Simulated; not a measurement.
# GaIr4: one candidate of a structure search, part 3 of 4

The task: take a trial cell of GaIr4 to zero force and stress.

DFT PBE, scalar-relativistic, plane waves, PAW. The steps go on from the part before.

## Step 4: Spin check on a coarse mesh

The input, input.yaml:

```yaml
crystal:
  lattice:
    - [2.8024434363, 0.0, 0.0]
    - [-1.4012217181, 2.4269872085, 0.0]
    - [0.0, 0.0, 10.7128041852]
  atoms:
    - { symbol: Ga, position: [0.0, 0.0, 0.0] }
    - { symbol: Ir, position: [0.3333333333, 0.6666666667, 0.8064455009], spin: 1.0 }
    - { symbol: Ir, position: [0.3333333333, 0.6666666667, 0.3987999679], spin: 1.0 }
    - { symbol: Ir, position: [0.6666666667, 0.3333333333, 0.1935544991], spin: 1.0 }
    - { symbol: Ir, position: [0.6666666667, 0.3333333333, 0.6012000321], spin: 1.0 }
basis:
  ecutwfc: 420
kpoints:
  mp_grid: { grid: [6, 6, 2] }
hamiltonian:
  xc: pbe
scf:
  occupations: { method: gaussian, width: 0.1 }
  lower_state_search: "off"
output:
  forces: true
  stress: true
  eigenvalues: true
  populations: true
magnetization:
  spin_polarized: true
```

Launch:

```
$ dft run input.yaml --threads 1 --pin off --max-ram 2560MiB --backend cpu --events-out ev --progress --plain --runs-dir out
```

What it wrote, cut to the lines that bear on the results:

```text
[...]
SCF converged after 18 iterations
Magnetization: 0.0000 μB (40.5000 up, 40.5000 down)
Absolute magnetization: 0.0000 μB (∫|ρ↑−ρ↓|, with the PAW one-centre terms)
Spin contamination: 0.0000 ħ² per cell (⟨S²⟩ above its minimum at these occupations)
[...]
        0.000000       0.063429       0.000000
       -0.000000       0.000000       0.100388
  P = ⅓ Tr σ = 0.0757 GPa (0.757 kbar)
--- Band table (eV; the first three rows and the last of 28) ---
[...]
--- Löwdin populations: 5 sites ---
  site symbol       q [e]    m [muB]
     0     Ga     13.3249     0.0000
     1     Ir     16.7202     0.0000
     2     Ir     16.7708     0.0000
     3     Ir     16.7202     0.0000
     4     Ir     16.7708     0.0000
  spilling = 0.008557 (of n_electrons = 81.000000)
```

It took 18 s on 1 thread of Intel Xeon at 2.50GHz (Skylake/Cascade Lake), shared host; peak memory 0.42 GiB.

By site:

```tsv
atom	Löwdin electrons
Ga1	13.32
Ir2	16.72
Ir3	16.77
Ir4	16.72
Ir5	16.77
```

The Löwdin counts miss 0.69 of the 81 electrons, which the atomic orbitals do not span, so they are no charges.

The same cell is solved with trial moments on Ir. The largest site moment that stays is 0.00 μB and the cell's total 0.00 μB. The workflow keeps spin only above 0.25 μB on a site, so the next run goes without spin.

## Step 5: Relaxation on the finer mesh

The end of the coarse run is made exact in the group found at a tolerance of 0.06 Å and reduced to its primitive cell.

The input, input.yaml:

```yaml
crystal:
  lattice:
    - [2.8024434363, 0.0, 0.0]
    - [-1.4012217181, 2.4269872085, 0.0]
    - [0.0, 0.0, 10.7128041852]
  atoms:
    - { symbol: Ga, position: [0.0, 0.0, 0.0] }
    - { symbol: Ir, position: [0.3333333333, 0.6666666667, 0.8064455009] }
    - { symbol: Ir, position: [0.3333333333, 0.6666666667, 0.3987999679] }
    - { symbol: Ir, position: [0.6666666667, 0.3333333333, 0.1935544991] }
    - { symbol: Ir, position: [0.6666666667, 0.3333333333, 0.6012000321] }
basis:
  ecutwfc: 420
kpoints:
  mp_grid: { grid: [18, 18, 4] }
hamiltonian:
  xc: pbe
scf:
  occupations: { method: gaussian, width: 0.1 }
output:
  forces: true
  stress: true
  eigenvalues: true
  write_density: true
  write_potential: true
  elf: true
  volumetric_format: npy
relax:
  adjacent_minimum: "off"
  f_tol: 0.01
  max_steps: 80
  cell: { stress_tol: 0.05 }
```

Launch:

```
$ dft run input.yaml --threads 1 --pin off --max-ram 2560MiB --backend cpu --events-out ev --progress --plain --runs-dir out
```

What it wrote:

```text
Warning: RAYON_NUM_THREADS=1 ignored (pool sized by the plan → 1); use --threads N
[... 9 set-up lines as earlier in the session ...]
Crystal: 5 atoms, lattice volume = 72.863 Å³
Basis set: ecut = 420 eV, 1451 PW (Γ), exchange–correlation on 40×40×144 points (8 copies of the dense FFT grid, shifted against one another)
Bands: 49, of which v1, the nominal top of the filled ones, is band 41 counted from 1 (40 counted from 0)
[... 1 set-up line as earlier in the session ...]
Space group: P-3m1 (ITA 164), of the structure as read, at distance tolerance 4.2e-5 Å
k-points: 138 of 1296
[... 8 set-up lines as earlier in the session ...]
SCF iter   1: F=—  HF=-51524.383263 eV  |F-HF|=—  |Δ(HF+E_count)|=         —  Δρ=9.52e-3  dr2=1.81e-1  ethr=1.77e-3  ⟨swp⟩=5.9  Hψ=21756  notcnv=0
preconditioner: auto → Kerker (q_TF=auto, 2.777 Å⁻¹)  [metal: Δε(μ)=0.002 eV  Ē_g=9.640 eV  σ=0.100 eV  W_gap=0.01  n_scr=26 (ndim 8)  ℏωp=30.5 eV  f_vac=0.000  D(μ)=5.65/eV (n_scr^D=66)]
SCF iter   2: F=—  HF=-51524.384333 eV  |F-HF|=—  |Δ(HF+E_count)|=   1.07e-3  Δρ=5.38e-3  dr2=6.84e-2  ethr=2.23e-4  ⟨swp⟩=1.0  Hψ=7866  notcnv=0  defer=1
SCF iter   3: F=—  HF=-51524.383889 eV  |F-HF|=—  |Δ(HF+E_count)|=   4.44e-4  Δρ=9.76e-4  dr2=3.54e-3  ethr=8.44e-5  ⟨swp⟩=1.0  Hψ=6526  notcnv=0  defer=1
SCF iter   4: F=—  HF=-51524.383516 eV  |F-HF|=—  |Δ(HF+E_count)|=   3.73e-4  Δρ=5.23e-4  dr2=8.50e-4  ethr=4.37e-6  ⟨swp⟩=2.0  Hψ=7233  notcnv=0  defer=1
SCF iter   5: F=—  HF=-51524.383395 eV  |F-HF|=—  |Δ(HF+E_count)|=   1.21e-4  Δρ=1.95e-4  dr2=9.24e-5  ethr=1.05e-6  ⟨swp⟩=2.1  Hψ=7811  notcnv=0  defer=1
SCF iter   6: F=—  HF=-51524.383376 eV  |F-HF|=—  |Δ(HF+E_count)|=   1.88e-5  Δρ=5.60e-5  dr2=5.02e-6  ethr=1.14e-7  ⟨swp⟩=1.2  Hψ=6571  notcnv=0  defer=1
SCF iter   7: F=-51524.383376 eV  HF=-51524.383376 eV  |F-HF|=9.49e-9  |Δ(HF+E_count)|=   1.03e-7  Δρ=1.23e-5  dr2=8.78e-8  ethr=1.23e-10  ⟨swp⟩=10.1  Hψ=45819  notcnv=0
SCF 1 converged in 7 iterations: F = -51524.383376 eV  dr2 = 8.78e-8
relax step   1: F+E_penalty+E_count = -51524.38337612 eV  Δ(F+E_penalty+E_count) = +0.000e0 eV  max|allowed force component| = 1.304e-1 eV/Å  Δτ_max = 0.0000 Å  P = -0.235 GPa  Ω = 72.863 Å³  (7 SCF iters, dr2 threshold 1.00e-7 eV, accepted)
Crystal: 5 atoms, lattice volume = 72.250 Å³
Basis set: ecut = 420 eV, 1399 PW (Γ), exchange–correlation on 40×40×144 points (8 copies of the dense FFT grid, shifted against one another)
[... 2 set-up lines as earlier in the session ...]
iter 1 solved again at ethr=1.14e-5 eV; its pass at ethr=3.10e-3 eV (dr2=9.26e-3 eV) is discarded
SCF iter   1: F=—  HF=-51524.398181 eV  |F-HF|=—  |Δ(HF+E_count)|=         —  Δρ=5.63e-3  dr2=8.97e-3  ethr=1.14e-5  ⟨swp⟩=2.0  Hψ=32788  notcnv=0
preconditioner: auto → Kerker (q_TF=auto, 2.781 Å⁻¹)  [metal: Δε(μ)=0.003 eV  Ē_g=9.686 eV  σ=0.100 eV  W_gap=0.01  n_scr=26 (ndim 8)  ℏωp=30.6 eV  f_vac=0.000  D(μ)=5.48/eV (n_scr^D=66)]
SCF iter   2: F=—  HF=-51524.397052 eV  |F-HF|=—  |Δ(HF+E_count)|=   1.13e-3  Δρ=3.00e-3  dr2=3.23e-3  ethr=1.11e-5  ⟨swp⟩=1.0  Hψ=6762  notcnv=0
SCF iter   3: F=—  HF=-51524.396601 eV  |F-HF|=—  |Δ(HF+E_count)|=   4.51e-4  Δρ=4.11e-4  dr2=2.98e-4  ethr=3.98e-6  ⟨swp⟩=2.4  Hψ=9876  notcnv=0
SCF iter   4: F=—  HF=-51524.396554 eV  |F-HF|=—  |Δ(HF+E_count)|=   4.64e-5  Δρ=2.08e-4  dr2=5.42e-5  ethr=3.69e-7  ⟨swp⟩=2.0  Hψ=8582  notcnv=0
SCF iter   5: F=—  HF=-51524.396533 eV  |F-HF|=—  |Δ(HF+E_count)|=   2.15e-5  Δρ=7.73e-5  dr2=1.31e-5  ethr=6.69e-8  ⟨swp⟩=2.3  Hψ=9586  notcnv=0
SCF iter   6: F=—  HF=-51524.396532 eV  |F-HF|=—  |Δ(HF+E_count)|=   1.03e-6  Δρ=1.71e-5  dr2=1.13e-6  ethr=1.62e-8  ⟨swp⟩=1.1  Hψ=6811  notcnv=0
SCF iter   7: F=-51524.396532 eV  HF=-51524.396532 eV  |F-HF|=4.79e-8  |Δ(HF+E_count)|=   1.20e-7  Δρ=4.79e-6  dr2=5.32e-8  ethr=6.17e-10  ⟨swp⟩=9.2  Hψ=46189  notcnv=0
SCF 2 converged in 7 iterations: F = -51524.396532 eV  dr2 = 5.32e-8
  Residual-converged pass: ⟨swp⟩=1.0  Hψ=7315  notcnv=0  max |occ|·‖R‖ = 7.0e-9 eV (tolerance 1.0e-8 eV)  dr2=5.32e-8  dr2_onsite=5.66e-9  max |Δocc| = 7.8e-11
relax step   2: F+E_penalty+E_count = -51524.39653163 eV  Δ(F+E_penalty+E_count) = -1.316e-2 eV  max|allowed force component| = 1.223e-1 eV/Å  Δτ_max = 0.0249 Å  P = +1.281 GPa  Ω = 72.250 Å³  energy of the carried Pulay correction = +3.167e-4 eV  (7 SCF iters, dr2 threshold 5.00e-7 eV, accepted)
Crystal: 5 atoms, lattice volume = 72.781 Å³
Basis set: ecut = 420 eV, 1441 PW (Γ), exchange–correlation on 40×40×144 points (8 copies of the dense FFT grid, shifted against one another)
iter 1 solved again at ethr=5.74e-6 eV; its pass at ethr=3.10e-3 eV (dr2=4.65e-3 eV) is discarded
SCF iter   1: F=—  HF=-51524.413504 eV  |F-HF|=—  |Δ(HF+E_count)|=         —  Δρ=2.52e-3  dr2=6.50e-3  ethr=5.74e-6  ⟨swp⟩=2.0  Hψ=32058  notcnv=0
eigensolver tolerance schedule calibrated: the retry pair's looser diagonalisation under-reported the residual by θ = 0.29 (0.10/decade); ethr = c·dr2/N_el runs at the constant in force after the calibration composes with the one it found (an armed cap, an earlier calibration), c = 9.2e-2
preconditioner: auto → Kerker (q_TF=auto, 2.777 Å⁻¹)  [metal: Δε(μ)=0.014 eV  Ē_g=9.616 eV  σ=0.100 eV  W_gap=0.08  n_scr=26 (ndim 8)  ℏωp=30.5 eV  f_vac=0.000  D(μ)=5.59/eV (n_scr^D=66)]
SCF iter   2: F=—  HF=-51524.413186 eV  |F-HF|=—  |Δ(HF+E_count)|=   3.17e-4  Δρ=1.35e-3  dr2=2.84e-3  ethr=5.74e-6  ⟨swp⟩=1.0  Hψ=6762  notcnv=0
SCF iter   3: F=—  HF=-51524.413004 eV  |F-HF|=—  |Δ(HF+E_count)|=   1.82e-4  Δρ=2.68e-4  dr2=2.86e-4  ethr=3.22e-6  ⟨swp⟩=1.0  Hψ=6762  notcnv=0
SCF iter   4: F=—  HF=-51524.412975 eV  |F-HF|=—  |Δ(HF+E_count)|=   2.92e-5  Δρ=1.69e-4  dr2=5.08e-5  ethr=3.24e-7  ⟨swp⟩=2.0  Hψ=8214  notcnv=0
SCF iter   5: F=—  HF=-51524.412966 eV  |F-HF|=—  |Δ(HF+E_count)|=   9.54e-6  Δρ=6.85e-5  dr2=7.03e-6  ethr=5.75e-8  ⟨swp⟩=2.0  Hψ=7714  notcnv=0
SCF iter   6: F=-51524.412965 eV  HF=-51524.412965 eV  |F-HF|=1.63e-7  |Δ(HF+E_count)|=   4.15e-7  Δρ=1.14e-5  dr2=1.87e-7  ethr=5.66e-10  ⟨swp⟩=7.5  Hψ=44452  notcnv=0
the search or the solves at the SCF's close seem to have found levels that the self-consistency loop had missed (the run counts 1). By its estimate they hold under 1e-12 electrons; where the run keeps them, the occupations were computed again with them
SCF 3 converged in 6 iterations: F = -51524.412965 eV  dr2 = 1.87e-7
relax step   3: F+E_penalty+E_count = -51524.41296497 eV  Δ(F+E_penalty+E_count) = -1.643e-2 eV  max|allowed force component| = 1.652e-2 eV/Å  Δτ_max = 0.0115 Å  P = -0.620 GPa  Ω = 72.781 Å³  energy of the carried Pulay correction = +4.207e-5 eV  (6 SCF iters, dr2 threshold 5.00e-7 eV, accepted)
[... 11 lines left out ...]
relax step   4: F+E_penalty+E_count = -51524.41335854 eV  Δ(F+E_penalty+E_count) = -3.936e-4 eV  max|allowed force component| = 6.060e-3 eV/Å  Δτ_max = 0.0009 Å  P = +0.203 GPa  Ω = 72.577 Å³  energy of the carried Pulay correction = +1.476e-4 eV  (6 SCF iters, dr2 threshold 5.00e-7 eV, accepted)
[... 11 lines left out ...]
relax step   5: F+E_penalty+E_count = -51524.41337717 eV  Δ(F+E_penalty+E_count) = -1.862e-5 eV  max|allowed force component| = 1.878e-3 eV/Å  Δτ_max = 0.0004 Å  P = +0.003 GPa  Ω = 72.624 Å³  energy of the carried Pulay correction = +1.232e-4 eV  (6 SCF iters, dr2 threshold 2.25e-7 eV, accepted)
Basis set: ecut = 420 eV, 1441 PW (Γ), exchange–correlation on 40×40×150 points (8 copies of the dense FFT grid, shifted against one another)
Initial wavefunctions: pseudopotential atomic-orbital guess (no wavefunctions were taken with the density)
iter 1 solved again at ethr=3.33e-8 eV; its pass at ethr=3.10e-3 eV (dr2=2.70e-5 eV) is discarded
SCF iter   1: F=—  HF=-51524.413133 eV  |F-HF|=—  |Δ(HF+E_count)|=         —  Δρ=2.12e-4  dr2=8.89e-7  ethr=3.33e-8  ⟨swp⟩=3.2  Hψ=40183  notcnv=0
preconditioner: auto → Kerker (q_TF=auto, 2.778 Å⁻¹)  [metal: Δε(μ)=0.014 eV  Ē_g=9.637 eV  σ=0.100 eV  W_gap=0.08  n_scr=26 (ndim 8)  ℏωp=30.5 eV  f_vac=0.000  D(μ)=5.52/eV (n_scr^D=66)]
SCF iter   2: F=—  HF=-51524.413182 eV  |F-HF|=—  |Δ(HF+E_count)|=   4.87e-5  Δρ=1.08e-4  dr2=2.27e-7  ethr=1.10e-9  ⟨swp⟩=1.2  Hψ=6798  notcnv=0
SCF iter   3: F=—  HF=-51524.413197 eV  |F-HF|=—  |Δ(HF+E_count)|=   1.52e-5  Δρ=3.27e-6  dr2=1.78e-9  ethr=2.80e-10  ⟨swp⟩=2.0  Hψ=8591  notcnv=0
SCF iter   4: F=—  HF=-51524.413197 eV  |F-HF|=—  |Δ(HF+E_count)|=   5.25e-9  Δρ=1.33e-6  dr2=7.14e-10  ethr=2.20e-12  ⟨swp⟩=2.0  Hψ=10430  notcnv=0
SCF iter   5: F=—  HF=-51524.413197 eV  |F-HF|=—  |Δ(HF+E_count)|=  6.55e-11  Δρ=4.39e-7  dr2=1.03e-10  ethr=1.00e-12  ⟨swp⟩=2.0  Hψ=7452  notcnv=0
SCF iter   6: F=-51524.413197 eV  HF=-51524.413197 eV  |F-HF|=1.46e-11  |Δ(HF+E_count)|=  7.28e-12  Δρ=7.19e-8  dr2=5.01e-12  ethr=1.00e-12  ⟨swp⟩=5.4  Hψ=28237  notcnv=0
SCF 6 converged in 6 iterations: F = -51524.413197 eV  dr2 = 5.01e-12
relax step   6: F+E_penalty+E_count = -51524.41319718 eV  Δ(F+E_penalty+E_count) = +1.800e-4 eV  max|allowed force component| = 1.992e-3 eV/Å  Δτ_max = 0.0000 Å  P = +0.003 GPa  Ω = 72.624 Å³  stress off target by 8.34e-3 GPa  SCF on the basis re-selected at this cell (its energy is not comparable with the rows above)  (6 SCF iters)
basis re-selected at this cell: Δ(F+E_penalty+E_count) = +1.800e-4 eV, ΔP = +0.001 GPa vs the last step (what re-selecting the basis moved, of the pressure what is left beyond the Pulay correction that the steps carried, after the strain that the cell walked since its last selection, with what the two solves' SCF thresholds leave and, on support functions, any second-order correction that the steps lacked; it is no measure of the basis error at this ecutwfc). The dense FFT grid was sized anew with the basis: this SCF ran on 20×20×75 points, the steps before it on 20×20×72, so part of this shift can come from that change (see relax.cell in the input reference). This SCF's stress stands 8.34e-3 GPa from its target on what of the cell is left free (relax.cell.stress_tol is 5.00e-2 GPa) and its largest allowed force component is 1.99e-3 eV/Å (relax.f_tol is 1.00e-2 eV/Å): within both
SCF converged after 6 iterations
Free energy (F): -51524.413197 eV
Harris-Foulkes:  -51524.413197 eV  (|F-HF|=1.46e-11)
Internal energy: -51524.385586 eV  (E = F + TS)
E sigma→0 (E₀):  -51524.399392 eV
Entropy (-TS):   -0.027611 eV (-5.522 meV/atom)
Fermi energy:    22.564897 eV
--- Per-component energies (eV) ---
  E_band       = -401.883641
  E_kinetic    = 2607.878521
  E_local      = -6107.879881  (includes V_loc(G=0)·N_el)
  E_nonlocal   = 716.145203
  E_hartree    = 2490.251777
  E_xc         = -1140.885487
  E_vxc        = -1258.352145  (∫ρ·V_xc dr)
  E_paw        = -38883.359838  (= ΣΔE_a)
  E_vpaw       = -1340.179041  (= ΣTr[D̂ρ^β])
  E_aug_tail   = 0.000114  (compensation charges beyond the density's cutoff)
  E_ewald      = -11206.535996
  E_smearing   = -0.027611  (= −TS)
  E_closure    = -0.000000  (closes the sum)
  Σ components = -51524.413197   (vs F -51524.413197, Δ=0.00e0)
--- Forces (eV/Å), atoms counted from 1 ---
  atom   1  Ga     0.00000000     0.00000000     0.00000000
  atom   2  Ir    -0.00000000    -0.00000000    -0.00199211
  atom   3  Ir    -0.00000000    -0.00000000    -0.00175887
  atom   4  Ir     0.00000000     0.00000000     0.00199211
  atom   5  Ir     0.00000000     0.00000000     0.00175887
  max |Σ_I F_I| component: 2.31e-17 eV/Å
--- Stress (GPa, compression-positive) ---
        0.008342       0.000000      -0.000000
        0.000000       0.008342      -0.000000
       -0.000000      -0.000000      -0.006525
  P = ⅓ Tr σ = 0.0034 GPa (0.034 kbar)
--- Band table (eV; the first three rows and the last of 138) ---
  k-point 0: bands = ["-70.1907", "-70.1617", "-69.7843", "-69.7843", "-27.3069", "-26.9955", "-26.8111", "-26.8111", "-26.7580", "-26.7580", "-26.5983", "-26.5565", "-26.4672", "-26.4672", "-26.4667", "-26.4667", "7.4205", "7.4649", "7.4649", "7.7301", "7.7301", "10.7561", "12.9138", "13.2980", "14.9459", "15.6474", "18.5817", "18.8940", "18.9639", "18.9639", "19.0669", "19.0669", "19.3932", "19.3932", "19.6094", "19.6094", "19.6556", "20.4249", "20.8625", "20.8625", "21.7472", "21.7472", "22.4680", "22.4680", "22.7876", "22.7876", "28.9097", "31.1250", "35.7219"]
  k-point 1: bands = ["-70.1907", "-70.1617", "-69.7843", "-69.7843", "-27.3069", "-26.9957", "-26.8111", "-26.8111", "-26.7580", "-26.7580", "-26.5975", "-26.5572", "-26.4671", "-26.4671", "-26.4667", "-26.4667", "7.4205", "7.4649", "7.4649", "7.7302", "7.7302", "10.7911", "12.5225", "13.8381", "14.8593", "15.5737", "18.5642", "18.8893", "18.9645", "18.9645", "19.0608", "19.0608", "19.2099", "19.4138", "19.4138", "19.5930", "19.5930", "20.8633", "20.8633", "20.9989", "21.7546", "21.7546", "22.4459", "22.4459", "22.8031", "22.8031", "28.2046", "32.1699", "35.4450"]
  k-point 2: bands = ["-70.1907", "-70.1617", "-69.7843", "-69.7843", "-27.3068", "-26.9958", "-26.8111", "-26.8111", "-26.7580", "-26.7580", "-26.5967", "-26.5579", "-26.4671", "-26.4671", "-26.4668", "-26.4668", "7.4205", "7.4649", "7.4649", "7.7301", "7.7301", "10.8301", "12.3092", "14.4189", "14.5527", "15.4962", "18.5227", "18.9216", "18.9431", "18.9651", "18.9651", "19.0550", "19.0550", "19.4386", "19.4386", "19.5721", "19.5721", "20.8641", "20.8641", "21.3948", "21.7623", "21.7623", "22.4250", "22.4250", "22.8171", "22.8171", "27.6929", "33.4661", "34.5993"]
  k-point 137: bands = ["-70.1401", "-70.1401", "-69.7485", "-69.7485", "-27.1979", "-27.1979", "-27.1731", "-27.0689", "-26.9954", "-26.9954", "-26.7985", "-26.7958", "-26.7628", "-26.7628", "-26.5481", "-26.5481", "7.5272", "7.5272", "7.5679", "7.5679", "7.6916", "16.5808", "16.8031", "16.9262", "16.9262", "17.3754", "17.3754", "17.7702", "17.8430", "18.2609", "18.3930", "18.3930", "18.8338", "18.8338", "20.4055", "20.8098", "21.0150", "21.0150", "21.6712", "22.7592", "22.7592", "24.1428", "24.1428", "24.6181", "27.1222", "27.1222", "27.9317", "29.5468", "29.5468"]
--- Relaxed structure (5 steps of the walk, 5 accepted, 1 SCFs on fresh bases) ---
  F+E_penalty+E_count = -51524.41319718 eV   max|allowed force component| = 1.992e-3 eV/Å   (the final SCF, on the basis selected at the relaxed cell)
  cell:  # Å, volume = 72.6238 Å³
    - [2.7770044451090183, -2.8605462402369782e-11, 3.1027951627682546e-19]
    - [-1.388502222529736, 2.4049563959010216, 3.1027951626571463e-19]
    - [1.1860948405093647e-18, 2.0543765262596133e-18, 10.87414929768555]
  atoms:
    - { symbol: Ga, position: [4.977944792843524e-34, -6.013603123723019e-35, -6.477196618130556e-20] }
    - { symbol: Ir, position: [0.3333333333333333, 0.6666666666666666, 0.8076495639447224] }
    - { symbol: Ir, position: [0.3333333333333333, 0.6666666666666666, 0.397892233442544] }
    - { symbol: Ir, position: [0.6666666666666667, 0.3333333333333333, 0.19235043605527774] }
    - { symbol: Ir, position: [0.6666666666666667, 0.3333333333333333, 0.6021077665574561] }
```

It took 4.9 min on 1 thread of Intel Xeon at 2.50GHz (Skylake/Cascade Lake), shared host; peak memory 0.65 GiB.

Relaxation path:

| step | E - E(step 1) (eV/cell) | largest force component (eV/Å) | pressure (GPa) | volume (Å³) |
| --- | --- | --- | --- | --- |
| 1 | 0.0000 | 0.1304 | -0.23 | 72.86 |
| 2 | -0.0132 | 0.1223 | 1.28 | 72.25 |
| 3 | -0.0296 | 0.0165 | -0.62 | 72.78 |
| 4 | -0.0300 | 0.0061 | 0.20 | 72.58 |
| 5 | -0.0300 | 0.0019 | 0.00 | 72.62 |
| 6 | -0.0298 | 0.0020 | 0.00 | 72.62 |

Step 1 is the start. Step 6 repeats the geometry before it on a plane-wave basis chosen anew for that cell, so its energy need not be comparable with the rows above.

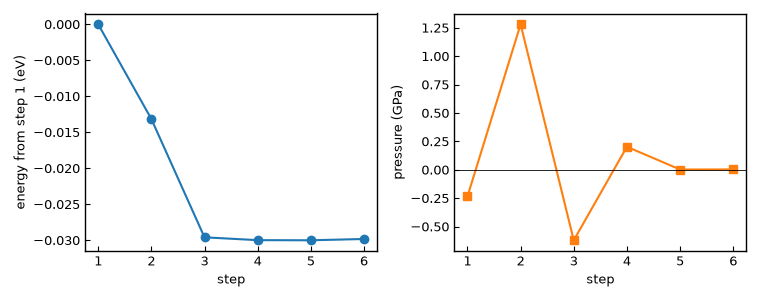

Energy and pressure along the relaxation.

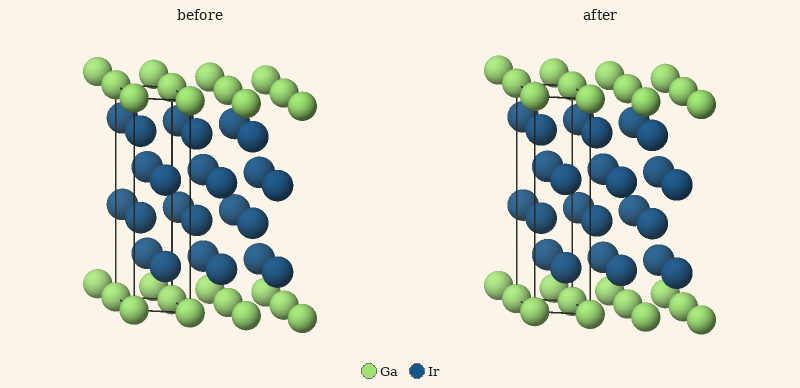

The structure before (left) and after (right) the relaxation, drawn at the same scale.

|  | before | after | change |
| --- | --- | --- | --- |
| a (Å) | 2.802 | 2.777 | -0.9 % |
| b (Å) | 2.802 | 2.777 | -0.9 % |
| c (Å) | 10.713 | 10.874 | +1.5 % |
| volume (Å³/atom) | 14.57 | 14.52 | -0.3 % |
| shortest distance (Å) | 2.630 | 2.635 | +0.2 % |
| space group (0.01 Å) | P-3m1 | P-3m1 | same |

The run keeps the 12 symmetry operations of the start, so it could not have lowered the symmetry.

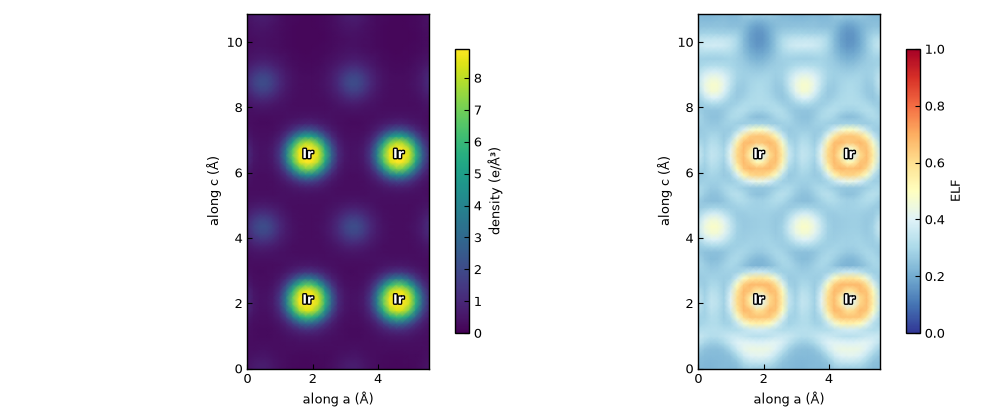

Density (left) and ELF (right) in a lattice plane of the grid's cell (edges 2.78 and 10.87 Å, at 0.333 of the third edge), which holds Ir. Only atoms in the plane are labelled. Both are smooth fields of the valence electrons: close to the nuclei they are not physical.

(Part 3 of 4 ends here.)
